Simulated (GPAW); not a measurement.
# The Ti L₃ edge of TiNCl

TiNCl in the orthorhombic space group Pmmn; a = 3.258 Å, b = 3.937 Å and c = 7.803 Å. The absorbing Ti atom has four N at 2.01 Å and two Cl at 2.42 Å as nearest neighbours. GPAW gave the spectrum, with LDA and dipole transitions into the empty bands. One of the 24 atoms of the repeated cell carries a full core hole. The lines are broadened by a Gaussian of 0.9 eV full width that widens to 3.5 eV at 25 eV.

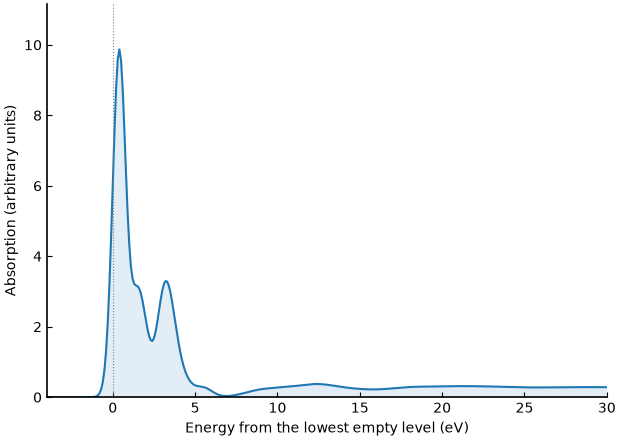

## Read from the plot

1. Which states does this edge probe?
2. At what energy does the absorption peak in the range shown?

## Answers

1. From a 2p level the dipole rule allows empty d and s states of the Ti atom; the d states dominate as a rule.
2. 0.4 eV above the lowest empty level.

The L₂ edge, which follows at higher energy, isn't included. The coupling between the 2p hole and the 3d electrons, which reshapes the L edges of such metals, is left out. The cell is small for a core hole: its images are 7.6 Å away.

Values given without a source come from calculations.

Wall times of the underlying runs (GPAW, LDA, TiNCl, cutoff 500 eV), all on 4 MPI ranks of Arm Neoverse V1, shared host:

| run | atoms | k-mesh | spectrum's k-mesh | empty bands | core hole | wall time |
| --- | --- | --- | --- | --- | --- | --- |
| SCF | 6 | 8×6×3 | – | – | – | 23 s |
| core-level spectrum | 24 | 3×3×3 | 4×4×4 | 280 | FCH | 19 min |
